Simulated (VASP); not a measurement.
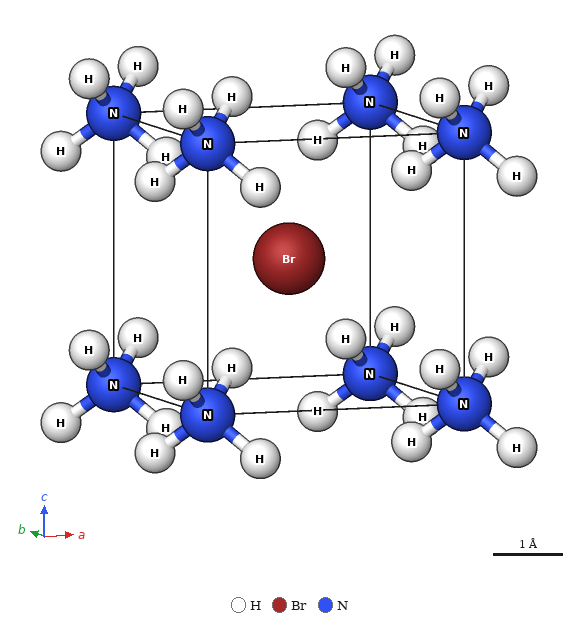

The input geometry (ball-and-stick view of the cell of the calculation, seen slightly off an axis). An atom can appear more than once, as a periodic image.

# H$_{4}$BrN: dielectric calculation (part 1 of 2)

H$_{4}$BrN (6 atoms in the cell), computed with Kohn-Sham DFT of a periodic cell, PBE, VASP PAW PBE potentials, recommended, no spin polarisation (VASP 6.6.1).

It belongs to a series of runs on one base structure; here: electronic dielectric tensor.

OSZICAR:
```
N       E                     dE             d eps       ncg     rms          rms(c)
DAV:   1     0.673228151071E+02    0.67323E+02   -0.68123E+03   480   0.113E+03
DAV:   2    -0.223564991903E+02   -0.89679E+02   -0.83124E+02   668   0.201E+02
DAV:   3    -0.282665637853E+02   -0.59101E+01   -0.58835E+01   596   0.593E+01
DAV:   4    -0.283279068236E+02   -0.61343E-01   -0.61222E-01   584   0.708E+00
DAV:   5    -0.283287281077E+02   -0.82128E-03   -0.82100E-03   596   0.753E-01    0.820E+00
RMM:   6    -0.267942774723E+02    0.15345E+01   -0.32170E+00   555   0.120E+01    0.397E+00
RMM:   7    -0.267577013842E+02    0.36576E-01   -0.81421E-01   607   0.684E+00    0.242E+00
RMM:   8    -0.267519089337E+02    0.57925E-02   -0.94678E-02   575   0.224E+00    0.410E-01
RMM:   9    -0.267487363997E+02    0.31725E-02   -0.13001E-02   626   0.109E+00    0.109E-01
RMM:  10    -0.267494311171E+02   -0.69472E-03   -0.36202E-03   618   0.471E-01    0.116E-01
[... 88 further cycles ...]
RMM:   3    -0.390629869273E+00    0.29309E-01   -0.49772E-02  2847   0.106E+00    0.728E-01
RMM:   4    -0.411496702122E+00   -0.20867E-01   -0.40099E-02  2792   0.102E+00    0.175E-01
RMM:   5    -0.428310676323E+00   -0.16814E-01   -0.12380E-03  2799   0.297E-01    0.209E-02
RMM:   6    -0.428944946815E+00   -0.63427E-03   -0.48027E-05  2736   0.409E-02    0.109E-02
RMM:   7    -0.429644413175E+00   -0.69947E-03   -0.12834E-05  2759   0.278E-02    0.244E-03
RMM:   8    -0.429786590143E+00   -0.14218E-03   -0.10333E-06  2940   0.772E-03    0.103E-03
RMM:   9    -0.429787337763E+00   -0.74762E-06   -0.18997E-07  2851   0.240E-03    0.224E-04
RMM:  10    -0.429787936049E+00   -0.59829E-06   -0.61843E-08  3009   0.892E-04    0.518E-05
RMM:  11    -0.429785636274E+00    0.22998E-05   -0.11146E-07  2435   0.296E-04    0.293E-05
RMM:  12    -0.429785208140E+00    0.42813E-06   -0.23578E-07  2250   0.266E-04    0.671E-06
```

Parts of OUTCAR:
```
SYSTEM = H4BrN
   PREC = Accurate
   ENCUT = 520
   EDIFF = 1E-8
   ISMEAR = 0
   LREAL = .FALSE.
   LASPH = .TRUE.
   NELM = 100
   ISIF = 2
   GGA = PE
   LEPSILON = .TRUE.

 ion  position               nearest neighbor table
   1  0.150  0.150  0.150-   6 1.04
   2  0.150  0.850  0.850-   6 1.04
   3  0.850  0.850  0.150-   6 1.04
   4  0.850  0.150  0.850-   6 1.04
   5  0.500  0.500  0.500-
   6  0.000  0.000  0.000-   1 1.04   2 1.04   3 1.04   4 1.04

  LATTYP: Found a simple cubic cell.
 ALAT       =     4.0000000000

  Lattice vectors:

 A1 = (   4.0000000000,   0.0000000000,   0.0000000000)
 A2 = (   0.0000000000,   4.0000000000,   0.0000000000)
 A3 = (   0.0000000000,   0.0000000000,   4.0000000000)

Analysis of symmetry for initial positions (statically):
=====================================================================
 Subroutine PRICEL returns:
 Original cell was already a primitive cell.

 Routine SETGRP: Setting up the symmetry group for a
 simple cubic supercell.

 Subroutine GETGRP returns: Found 24 space group operations
 (whereof 24 operations were pure point group operations)
 out of a pool of 48 trial point group operations.

The static configuration has the point symmetry T_d .

Analysis of symmetry for dynamics (positions and initial velocities):
=====================================================================
 Subroutine PRICEL returns:
 Original cell was already a primitive cell.

 Routine SETGRP: Setting up the symmetry group for a
 simple cubic supercell.

 Subroutine GETGRP returns: Found 24 space group operations
 (whereof 24 operations were pure point group operations)
 out of a pool of 48 trial point group operations.

The dynamic configuration has the point symmetry T_d .

 Subroutine INISYM returns: Found 24 space group operations
 (whereof 24 operations are pure point group operations),
 and found     1 'primitive' translations

----------------------------------------------------------------------------------------

                                     Primitive cell

  volume of cell :      64.0000

  direct lattice vectors                    reciprocal lattice vectors
     4.000000000  0.000000000  0.000000000     0.250000000  0.000000000  0.000000000
     0.000000000  4.000000000  0.000000000     0.000000000  0.250000000  0.000000000
     0.000000000  0.000000000  4.000000000     0.000000000  0.000000000  0.250000000

  length of vectors
     4.000000000  4.000000000  4.000000000     0.250000000  0.250000000  0.250000000

  position of ions in fractional coordinates (direct lattice)
     0.150303195  0.150303195  0.150303195
     0.150303195  0.849696805  0.849696805
     0.849696805  0.849696805  0.150303195
     0.849696805  0.150303195  0.849696805
     0.500000000  0.500000000  0.500000000
     0.000000000  0.000000000  0.000000000

  ion indices of the primitive-cell ions
   primitive index   ion index
                 1           1
                 2           2
                 3           3
                 4           4
                 5           5
                 6           6

----------------------------------------------------------------------------------------

 KPOINTS: Automatic mesh

Automatic generation of k-mesh.
 Grid dimensions read from file:
 generate k-points for:    7    7    7

 Generating k-lattice:

  Cartesian coordinates                     Fractional coordinates (reciprocal lattice)
     0.035714286  0.000000000  0.000000000     0.142857143  0.000000000  0.000000000
     0.000000000  0.035714286  0.000000000     0.000000000  0.142857143  0.000000000
     0.000000000  0.000000000  0.035714286     0.000000000  0.000000000  0.142857143

  Length of vectors
     0.035714286  0.035714286  0.035714286

  Shift w.r.t. Gamma in fractional coordinates (k-lattice)
     0.000000000  0.000000000  0.000000000

 Subroutine IBZKPT returns following result:
 ===========================================

 Found     20 irreducible k-points:

 Following reciprocal coordinates:
            Coordinates               Weight
  0.000000  0.000000  0.000000      1.000000
  0.142857  0.000000  0.000000      6.000000
  0.285714  0.000000  0.000000      6.000000
  0.428571  0.000000  0.000000      6.000000
  0.142857  0.142857  0.000000     12.000000
  0.285714  0.142857  0.000000     24.000000
  0.428571  0.142857  0.000000     24.000000
  0.285714  0.285714  0.000000     12.000000
  0.428571  0.285714  0.000000     24.000000
  0.428571  0.428571  0.000000     12.000000
  0.142857  0.142857  0.142857      8.000000
  0.285714  0.142857  0.142857     24.000000
  0.428571  0.142857  0.142857     24.000000
  0.285714  0.285714  0.142857     24.000000
  0.428571  0.285714  0.142857     48.000000
  0.428571  0.428571  0.142857     24.000000
  0.285714  0.285714  0.285714      8.000000
  0.428571  0.285714  0.285714     24.000000
  0.428571  0.428571  0.285714     24.000000
  0.428571  0.428571  0.428571      8.000000
   k-points           NKPTS =     20   k-points in BZ     NKDIM =     20   number of bands    NBANDS=     12
   number of dos      NEDOS =    301   number of ions     NIONS =      6
   total plane-waves  NPLWV =  27000
   dimension x,y,z NGX =    30 NGY =   30 NGZ =   30
   dimension x,y,z NGXF=    60 NGYF=   60 NGZF=   60
   ions per type =               4   1   1
   NGX,Y,Z   is equivalent  to a cutoff of  12.47, 12.47, 12.47 a.u.
   NGXF,Y,Z  is equivalent  to a cutoff of  24.94, 24.94, 24.94 a.u.
 SYSTEM =  H4BrN
   PREC   = accura    normal or accurate (medium, high low for compatibility)
   ISTART =      0    job   : 0-new  1-cont  2-samecut
   ICHARG =      2    charge: 1-file 2-atom 10-const
   ISPIN  =      1    spin polarized calculation?
   LNONCOLLINEAR =      F non collinear calculations
   LSORBIT =      F    spin-orbit coupling
   LASPH  =      T    aspherical Exc in radial PAW
   ENCUT  =  520.0 eV  38.22 Ry    6.18 a.u.   7.44  7.44  7.44*2*pi/ulx,y,z
   NELM   =    100;   NELMIN=  2; NELMDL= -5     # of ELM steps
   EDIFF  = 0.1E-07   stopping-criterion for ELM
   LREAL  =      F    real-space projection
   EDIFFG = 0.1E-06   stopping-criterion for IOM
   NSW    =      0    number of steps for IOM
   IBRION =     -1    ionic relax: 0-MD 1-quasi-New 2-CG
   NFREE  =      0    steps in history (QN), initial steepest desc. (CG)
   ISIF   =      2    stress and relaxation
   ISYM   =      2    0-nonsym 1-usesym 2-fastsym
   POTIM  = 0.5000    time-step for ionic-motion
   TEBEG  =    0.0;   TEEND  =   0.0 temperature during run
   PSTRESS=    0.0 pullay stress
   NELECT =      16.0000    total number of electrons
   NUPDOWN=      -1.0000    fix difference up-down
   EMIN   =  10.00;   EMAX   =-10.00  energy-range for DOS
   EFERMI =   0.00;   METHOD = LEGACY
   ISMEAR =     0;   SIGMA  =   0.01  broadening in eV -4-tet -1-fermi 0-gaus
   EFERMI_NEDOS =   21; number of points for ismear=-14 and -15
   IALGO  =     68    algorithm
   IMIX   =      4    mixing-type and parameters
     AMIX     =   0.40;   BMIX     =  1.00
     AMIX_MAG =   1.60;   BMIX_MAG =  1.00
  volume/ion in A,a.u.               =      10.67        71.98
  Fermi-wavevector in a.u.,A,eV,Ry     =   1.031307  1.948889 14.471090  1.063595
  Thomas-Fermi vector in A             =   2.165449
   LORBIT       =      0    0 simple, 1 ext, 2 COOP (PROOUT), +10 PAW based schemes
   GGA     = PE    functional components
   LHFCALC =     F    Hartree Fock is set to
   AEXX    =    0.0000 exact exchange contribution
   IVDW    =     0    specifies the selected vdW correction
   LEPSILON=     T    determine dielectric tensor
   LRPA    =     F    only Hartree local field effects (RPA)
 non-spin polarized calculation
 RMM-DIIS sequential band-by-band and
 Gauss-broadening in eV      SIGMA  =   0.01
  energy-cutoff  :      520.00
  volume of cell :       64.00
 maximum number of plane-waves:      1743
 NGX is ok and might be reduce to    30
   NGX = 15   NGY = 15   NGZ = 15

--------------------------------------- Ionic step        1  -------------------------------------------

 number of electron      15.9999988 magnetization

 E-fermi :  -0.3200     XC(G=0):  -8.2267     alpha+bet : -6.3592

 val. band max:       -0.3750984357   @ k =   0.4286   0.4286   0.0000
 cond. band min:       3.8596669598   @ k =   0.0000   0.0000   0.0000
 fundamental gap:      4.2347653956
 Fermi energy:        -0.3200080279

 k-point     1 :       0.0000    0.0000    0.0000
  band No.  band energies     occupation
      1     -18.5757      2.00000
      2     -13.0190      2.00000
      3      -7.8212      2.00000
      4      -7.8212      2.00000
      5      -7.8212      2.00000
      6      -0.4238      2.00000
      7      -0.4238      2.00000
      8      -0.4238      2.00000
      9       3.8597      0.00000
     10       6.6304      0.00000
     11       6.6304      0.00000
     12       9.2991      0.00000

 k-point     2 :       0.1429    0.0000    0.0000
  band No.  band energies     occupation
      1     -18.5598      2.00000
      2     -13.0284      2.00000
      3      -7.8363      2.00000
      4      -7.8056      2.00000
      5      -7.8056      2.00000
      6      -0.8631      2.00000
      7      -0.4484      2.00000
      8      -0.4484      2.00000
      9       4.3654      0.00000
     10       6.8161      0.00000
     11       7.1024      0.00000
     12       9.2155      0.00000
```

The VASP run behind this (6 atoms in its input) took 3.5 min (wall time) on one MPI rank of Intel Xeon Platinum 8559C (Emerald Rapids). Launch command: `mpirun -np 1 vasp_std > vasp.out`. The host was shared with other jobs.
